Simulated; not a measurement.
**CsCl: density, localisation and related maps**

```yaml
crystal:
  lattice:
    - [0.00000, -3.51000, -3.51000]
    - [0.00000, 3.51000, -3.51000]
    - [7.02000, 0.00000, 0.00000]
  atoms:
    - { symbol: Cs, position: [0.50000, 0.50000, 0.46795] }
    - { symbol: Cs, position: [0.00000, 0.00000, 0.96795] }
    - { symbol: Cl, position: [0.50000, 0.50000, 0.00000] }
    - { symbol: Cl, position: [0.00000, 0.00000, 0.50000] }
```

Space group I4mm; changed on purpose from its base cell (atom 1 (Cs) moved by (-0.225, +0.000) A along x and z).

These are results of DFT r2SCAN, scalar-relativistic, plane waves, PAW, not measurements.

In a PAW calculation such maps are meaningful between the atoms, not at the nuclei.

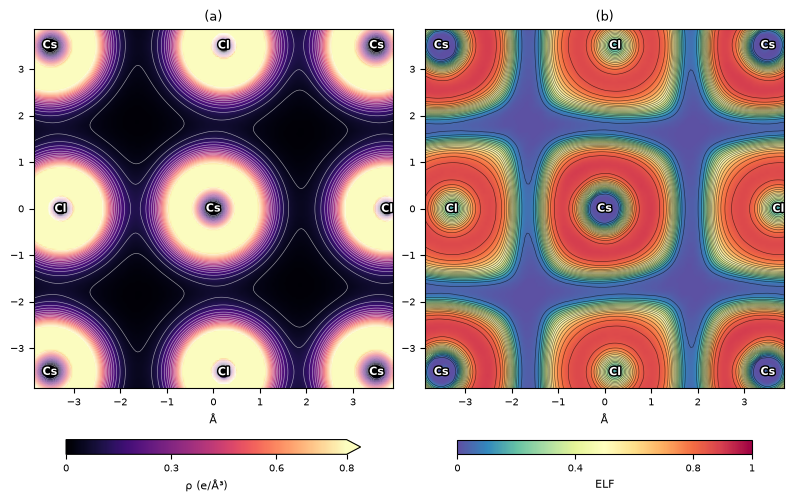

Figure 1. (a) valence electron density; (b) ELF on the (110) plane of the conventional cell.

### What do the fields say about this system?

Atoms in the plane: Cs and Cl. Cs–Cl (3.29 Å): the density is about 0.11 e/Å³ at the midpoint; the ELF is about 0.05 at the midpoint; a closed-shell, largely ionic contact. Cs–Cl (3.52 Å): ρ is about 0.07 e/Å³ halfway; the ELF is about 0.05 at the midpoint; an ionic contact with no shared pair. Cs–Cl (3.73 Å): ρ at the midpoint is about 0.05 e/Å³; the ELF is about 0 at the midpoint; a largely ionic contact. Between the atoms the lowest density in this plane is 0.009 e/Å³. The features right at Cs lie inside the PAW spheres, where the map follows smoothed inner orbitals and isn't to be read closely.

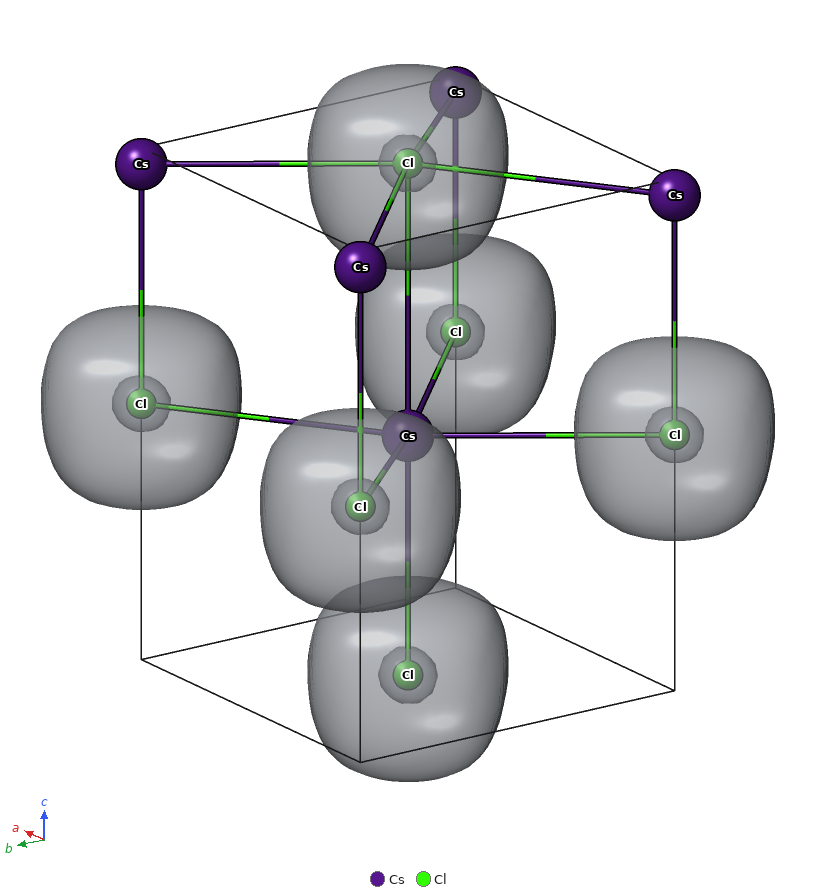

Figure 2. Isosurface of the electron localisation function at 0.65 (grey), seen at an oblique angle. Core shells and regions of very low density are left out. Sticks mark near contacts.

### What do the ELF domains correspond to?

At this value the surface marks out two regions wrapped around Cl (the valence shell of each), counted in one cell of 4 atoms. Any copies at cell faces, edges or corners count once.

### Does the calculation give a band gap?

It is gapped, with a Kohn–Sham gap of 5.4 eV on the k-point mesh (the band edges may lie off the mesh, which would make the gap smaller).

Timing: the r2SCAN single point behind this (2 atoms in its input) took 9.4 s (wall time) on one thread of Intel Xeon Platinum 8259CL (Skylake/Cascade Lake), with a peak memory of 0.68 GiB. Command: `dft run input.yaml --threads 1 --pin off --max-ram 2560MiB --backend cpu --events-out ev --progress --plain --runs-dir out`. The host was shared, and the program was a development build.
